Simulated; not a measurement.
# Bond lengths in Mg₀.₉₆₉Cd₀.₀₃₁O

A rock-salt alloy, Mg₀.₉₆₉Cd₀.₀₃₁O, in a cell of 64 atoms. A PBE calculation by the program (a plane-wave cutoff of 420 eV and 4 × 4 × 4 k-points). The mixed sites were filled with the most evenly mixed of several hundred random fillings, and cell and atoms were relaxed.

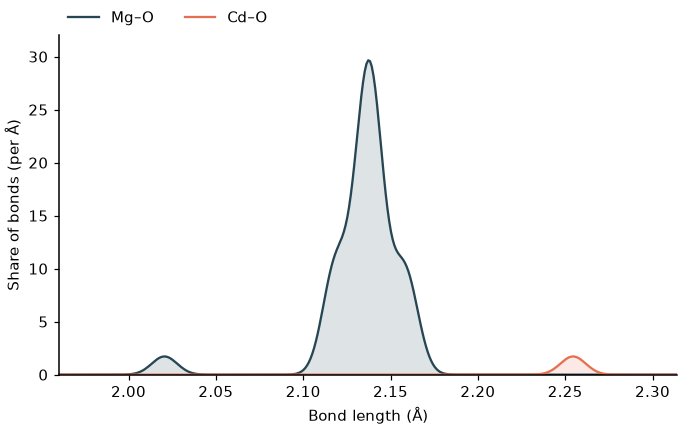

Mg–O bonds average 2.134 Å and Cd–O bonds 2.255 Å. That is a difference of 0.12 Å between atoms that share one kind of site, so the atoms round them have to move. The mean over all bonds is 2.138 Å. The curves are smoothed by 0.007 Å.

Run time: 5.4 s on 1 × NVIDIA GB200 with 32 threads of Arm Neoverse V2, shared host (cell relaxation, PBE, Mg31CdO32, 64 atoms, k-mesh 4×4×4, cutoff 420 eV).
